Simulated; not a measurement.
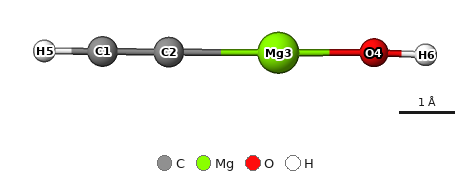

Fig. 1: The input geometry (ball-and-stick view, seen at a tilt; atoms are numbered from 1 in the order of the input). Sticks mark near contacts.

Single-point calculation of C2H2MgO

- system: C2H2MgO
- method: RKS r2SCAN-D4/def2-TZVPP

The geometry comes from this level: PBE0-D4/def2-TZVP.

**Input file**
```yaml
crystal:
  periodic: [false, false, false]
  atoms:
    - {symbol: C, position_ang: [2.285609, -0.429993, -0.495326]}
    - {symbol: C, position_ang: [1.118851, -0.208706, -0.244013]}
    - {symbol: Mg, position_ang: [-0.811912, 0.152022, 0.176456]}
    - {symbol: O, position_ang: [-2.497519, 0.457259, 0.551470]}
    - {symbol: H, position_ang: [3.311095, -0.624645, -0.716108]}
    - {symbol: H, position_ang: [-3.406123, 0.654064, 0.727521]}
basis:
  gaussian: {orbitals: def2-TZVPP}
hamiltonian: {xc: r2scan, dispersion: d4}
```

Run as:
```bash
dft run in.yaml --threads 2 --pin off --events-out ev --progress --plain --max-ram 4352MiB
```

**Log**
```
Functional definition: r2SCAN
  name "r2SCAN"
  cite "Furness, Kaplan, Ning, Perdew & Sun, J. Phys. Chem. Lett. 11, 8208 (2020) doi:10.1021/acs.jpclett.0c02405"
  cite "Furness, Kaplan, Ning, Perdew & Sun, J. Phys. Chem. Lett. 11, 9248 (2020) doi:10.1021/acs.jpclett.0c03077"
  parent r2scan
  parameter k0 = 0.174
  parameter k1 = 0.065
  parameter a1 = 4.9479
  exchange = r2scan_x(k0 = k0, k1 = k1, a1 = a1)
  correlation = r2scan_c
917 factors; their error is unknown
mean field evaluation 1: about -9581.8303 eV, gradient 8.5e1 eV
mean field evaluation 2: about -9519.2168 eV, gradient 1.7e2 eV
mean field evaluation 4: about -9595.5907 eV, gradient 1.6e1 eV
mean field evaluation 8: about -9596.1987 eV, gradient 7.0e-2 eV
mean field evaluation 16: about -9596.1894 eV, gradient 5.3e-5 eV
mean field -9596.18936509 eV, -352.6534546362 hartree, gradient 5.3e-5 eV, S^2 0.000000; 0 other end points of the search recorded, 0 dependent functions left out
reference -9596.18937768 eV, -352.6534550990 hartree; 17, 17 occupied and 136, 136 virtual orbitals, 917 factors
Total energy: -9596.20839322 eV, -352.6541539072 hartree
```

**Summary**

| quantity | value |
| --- | --- |
| outcome | converged |
| total energy | −9596.2084 eV |
| mean-field energy | −9596.1894 eV |
| dispersion energy | −0.0190 eV |
| SCF solution under orbital rotations | stable |
| hardware | 2 threads of Arm Neoverse N1, 23 GiB of memory available, shared host |
| wall time | 4.2 s (CPU time 7.8 s) |
| peak memory | 0.17 GiB |
